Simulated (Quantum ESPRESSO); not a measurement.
# Nb₂CS₂ monolayer: density of states by element and shell

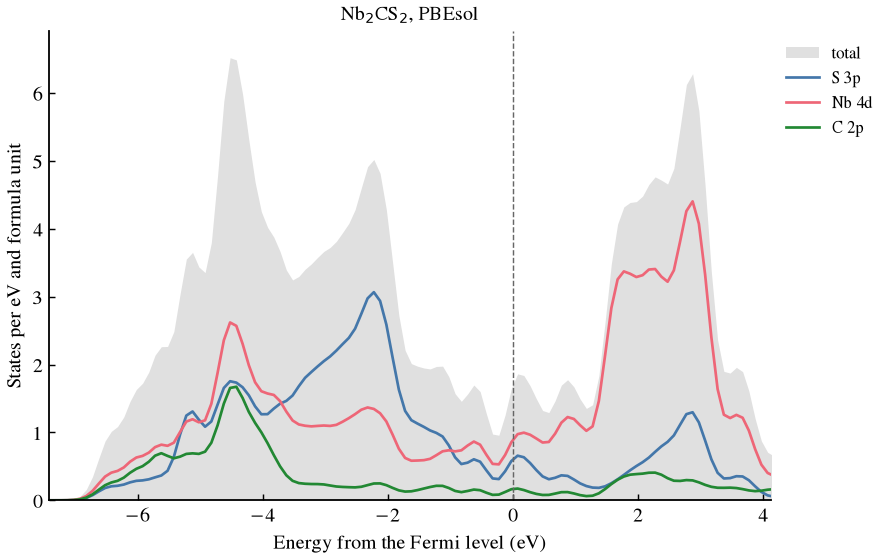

Nb₂CS₂ monolayer; a = 3.269 Å in the plane. A PBEsol calculation by Quantum ESPRESSO (a plane-wave cutoff of 544 eV and 12 × 12 × 1 k-points). The curves are smoothed (Gaussian, σ = 0.14 eV). Zero is the Fermi level.

At the Fermi level the density of states is 1.7 states per eV and formula unit, a mix of Nb 4d (52 %) and S 3p (35 %). That is read off the smoothed curve; the run's unsmoothed value, 2.3, hangs more on the mesh. From the Fermi level filled states run without a break down to −6.8 eV; the lowest 1 eV of this range is a mix of Nb 4d (39 %), C 2p (27 %) and S 3p (19 %).

Wall times in the study that this comes from, which may hold more runs than are used here (PBEsol, Nb2CS2, 5 atoms, k-mesh 12×12×1, cutoff 544.2 eV), all on 4 MPI ranks of Intel Xeon 6975P-C (Granite Rapids), shared host:

| program | run | wall time |
| --- | --- | --- |
| Quantum ESPRESSO's pw.x | SCF | 21 s |
| Quantum ESPRESSO's projwfc.x | projections | 1.6 s |

Each time is that of one step. Some steps read the files of earlier runs, which need not all be listed here.

[This study's Quantum ESPRESSO runs used version 7.5.]
